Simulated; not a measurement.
# Optical response of K₂S

K₂S, cubic, space group Fm3̄m (No. 225), a = 7.391 Å. The response was computed with PBE, from independent transitions between the bands, on a mesh of 8 × 8 × 8 k-points, with Gaussian lines of 0.25 eV full width.

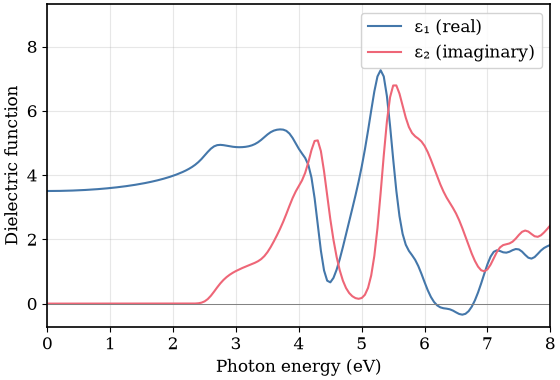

**What refractive index does the plot give for light well below the gap?** √3.50 = 1.87.

**At which photon energy is ε₂ largest?** At 5.5 eV.

Weak waves in the curves can still stem from the k-mesh. Excitons are missing, so measured absorption is stronger near its onset. Local fields are left out too. PBE as a rule gives too small a gap, so direct absorption probably starts at a higher energy in the real crystal.

The run (SCF and optical response, PBE, K2S, 3 atoms, k-mesh 5×5×5, cutoff 420 eV, dense mesh 8×8×8) took 6.4 s on 4 threads of Intel Xeon Platinum 8488C (Sapphire Rapids), shared host.
